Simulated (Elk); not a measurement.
# A spectrum of BaF₂ on a coarse and a fine mesh

Frankdicksonite (BaF₂), cubic, space group Fm3̄m (No. 225), with a = 6.200 Å. Two runs with PBE in Elk differ in the mesh of k-points alone. The plot shows ε₂, with Lorentzian lines of 0.30 eV full width.

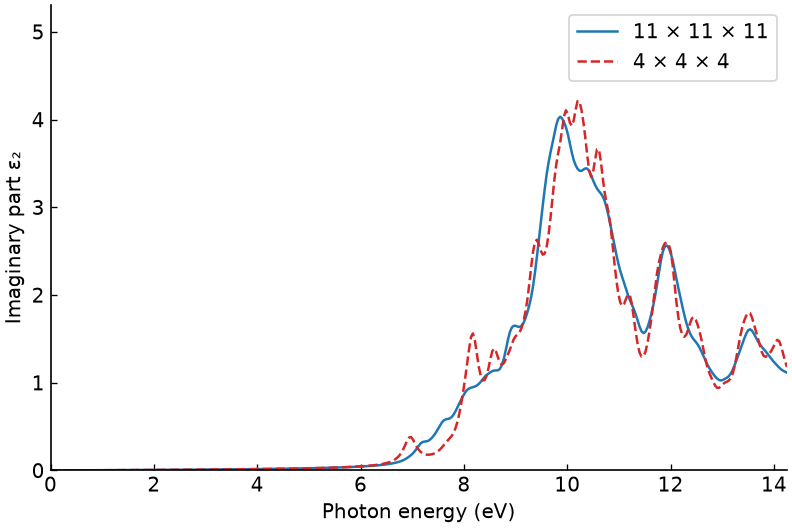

The two curves differ by up to 20 % of the tallest peak. The coarse mesh has a peak at 8.2 eV where the fine one gives less than two thirds of the height. With few points each transition shows as a line of its own, so such peaks belong largely to the sampling, not to the crystal. The dielectric constant ε∞ is less sensitive: 2.47 on both meshes.

Values given without a source come from calculations.

Wall times in the study that this comes from, which may hold more runs than are used here (Elk, PBE, LAPW, BaF2, 3 atoms), all on 4 threads of Arm Neoverse N1, shared host:

| run | k-mesh | wall time |
| --- | --- | --- |
| SCF | 4×4×4 | 9.5 s |
| independent-particle spectrum | 4×4×4 | 0.73 s |
| SCF | 11×11×11 | 21 s |
| independent-particle spectrum | 11×11×11 | 5.8 s |

Each time is that of one step. Some steps read the files of earlier runs, which need not all be listed here.
